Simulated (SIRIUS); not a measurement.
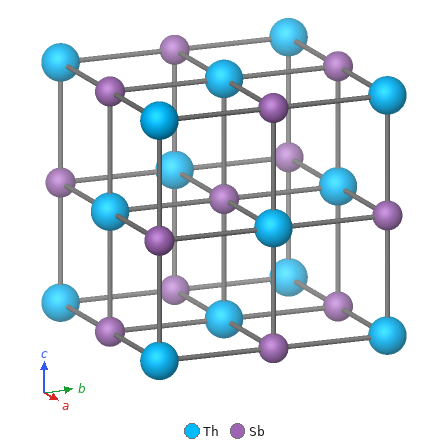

System: ThSb, space group Fm-3m (No. 225). The picture shows the conventional cell.

Starting cell:
```
CELL_PARAMETERS angstrom
0.00000 3.15900 3.15900
3.15900 0.00000 3.15900
3.15900 3.15900 0.00000
ATOMIC_POSITIONS crystal
Th 0.00000 0.00000 0.00000
Sb 0.50000 0.50000 0.50000
```

How it was computed, with SIRIUS 7.12.0: all-electron LAPW DFT, no spin polarisation; energies at scaled volumes of the given cell, shape and fractions fixed, counted from the fit's minimum, third-order Birch-Murnaghan fit. Level: PBE.

k mesh 7×7×7; occupations Fermi–Dirac; smearing width 0.05 eV; potentials all electron FP LAPW; program settings basis apw+lo standard, gk cutoff 3.51 1/bohr, pw cutoff 20 1/bohr.

What does the calculation give for the energy against volume? The volume takes the values 30.26, 30.89, 31.52, 32.16, 32.79, 33.42 Å³/atom.

A third-order Birch–Murnaghan fit gives V0 = 32.36 Å³/atom, B0 = 78.4 GPa and B′ = 4.5. The energy is 37.59 meV/atom at volume 30.26 Å³/atom and 7.96 meV/atom at 33.42 Å³/atom; the lowest computed point is at volume 32.16 Å³/atom (0.26 meV/atom).

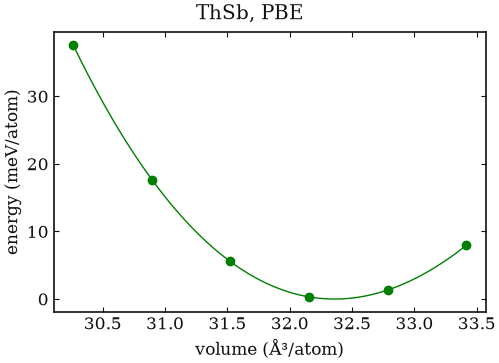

Keep in mind: spin-orbit coupling left out, heavy elements.

The PBE equation of state behind this (2 atoms in its input) took 11 min (wall time) on one thread of Arm Neoverse V1. The host was shared with other jobs, which can slow a run.
